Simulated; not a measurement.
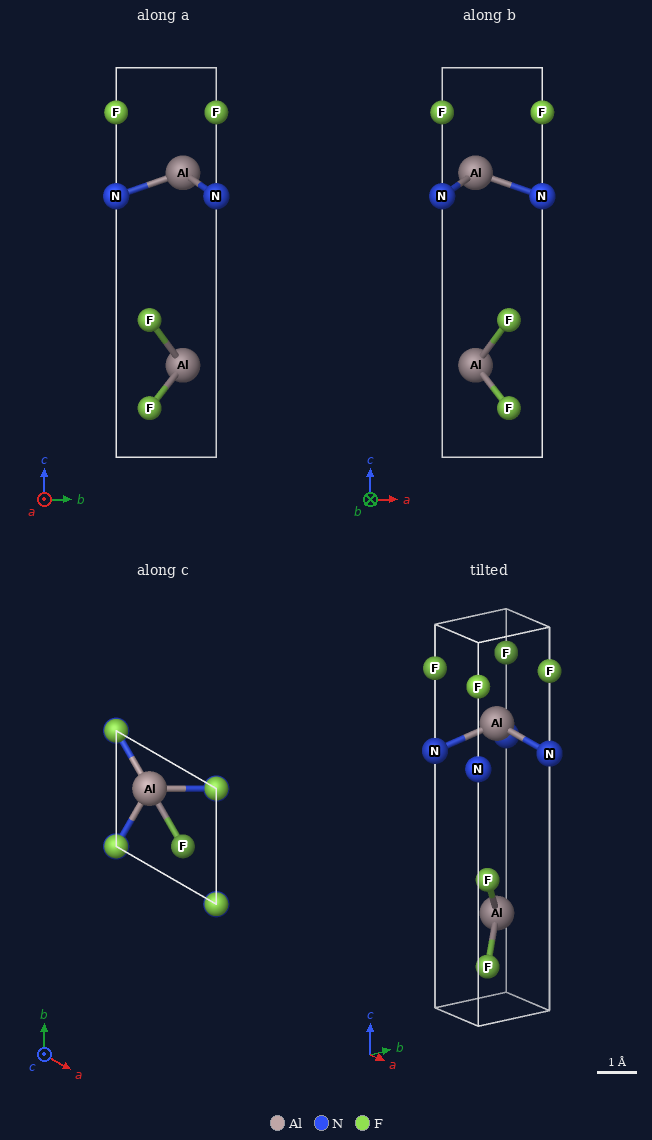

An orthographic ball-and-stick view of the structure, along the a axis, along the b axis, along the c axis and slightly off an axis. Thin lines show the conventional unit cell, with boundary atoms drawn in all their periodic places.

Lattice parameters: a = 3.0233 Å, b = 3.0233 Å, c = 10.1744 Å, α = 90.000°, β = 90.000°, γ = 120.000°.

Q: Write down what is shown as a CIF in P1 with every atom of the cell, with free fractional coordinates to two decimals.

A:
```cif
data_structure
_symmetry_space_group_name_H-M 'P 1'
_symmetry_Int_Tables_number 1
_cell_length_a 3.0233
_cell_length_b 3.0233
_cell_length_c 10.1744
_cell_angle_alpha 90.000
_cell_angle_beta 90.000
_cell_angle_gamma 120.000
_cell_volume 80.54
loop_
_atom_site_label
_atom_site_type_symbol
_atom_site_fract_x
_atom_site_fract_y
_atom_site_fract_z
_atom_site_occupancy
Al1 Al 0.3333 0.6667 0.73 1
Al2 Al 0.3333 0.6667 0.24 1
N1 N 0.00 0.00 0.67 1
F1 F 0.6667 0.3333 0.35 1
F2 F 0.6667 0.3333 0.13 1
F3 F 0.00 0.00 0.89 1
```

Starting structure: a structure type filled with these elements by a generator (whether the compound takes this form wasn't checked). Earlier steps of the study, as a rule a relaxation of our own, may have changed the cell and positions, so they can lie some per cent off the listed ones. The program was used for an electronic-structure calculation on it.

Time and hardware: the run behind this (6 atoms in its input, 2 SCF iterations) took 5.3 min of wall time on one thread of Intel Xeon at 2.5 GHz (Skylake/Cascade Lake), with a peak memory of 0.6 GiB. The command was `dft run input.yaml --threads 1 --pin off --max-ram 2560MiB --backend cpu --events-out ev --progress --plain --runs-dir out`. The host was shared, so the time is rough. The program was a development build.
